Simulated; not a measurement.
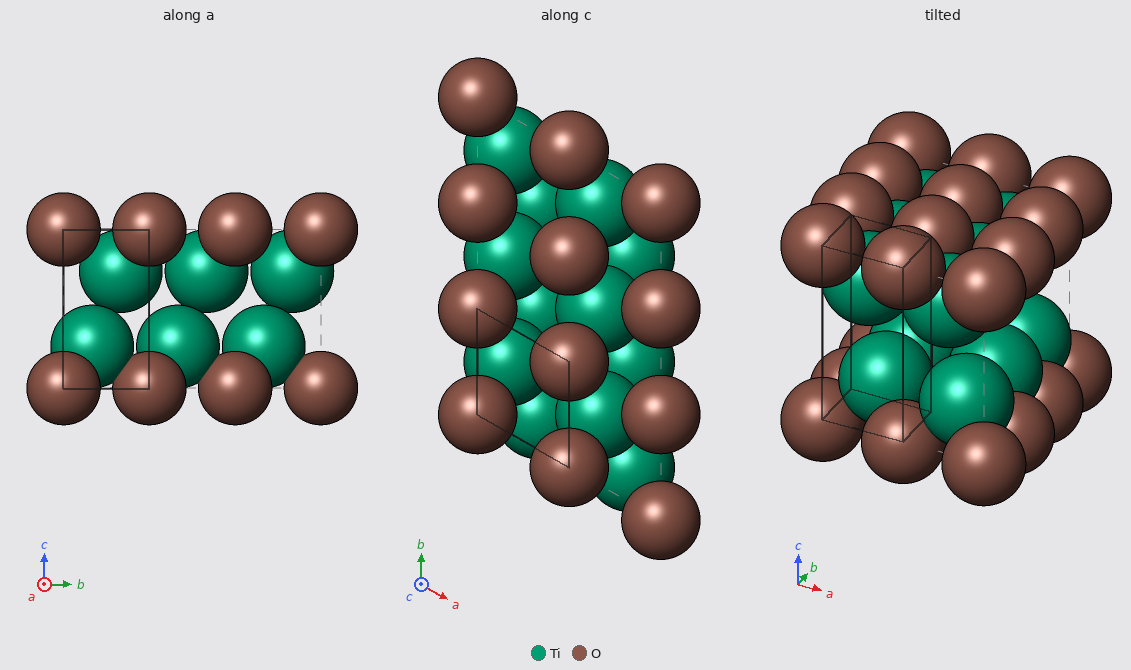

View along the a axis, along the c axis and slightly off an axis, drawn as a space-filling model. A block of 2×3×1 cells is shown, with one conventional unit cell in solid outline.

Describe the crystal.

It has the composition Ti2O. It belongs to space group P-3m1 (No. 164) and has a primitive hexagonal lattice. With Z = 1, the cell contains 2 Ti, 1 O.

The initial geometry was a structure as deposited in the Crystallography Open Database. Earlier steps of the study may have refined or changed the cell and positions. It was run through an electronic-structure code as a DFT input.

Time and hardware: the PBEsol single point behind this took 6.6 min (wall time) on one thread of Arm Neoverse V2. Shared host; development build.
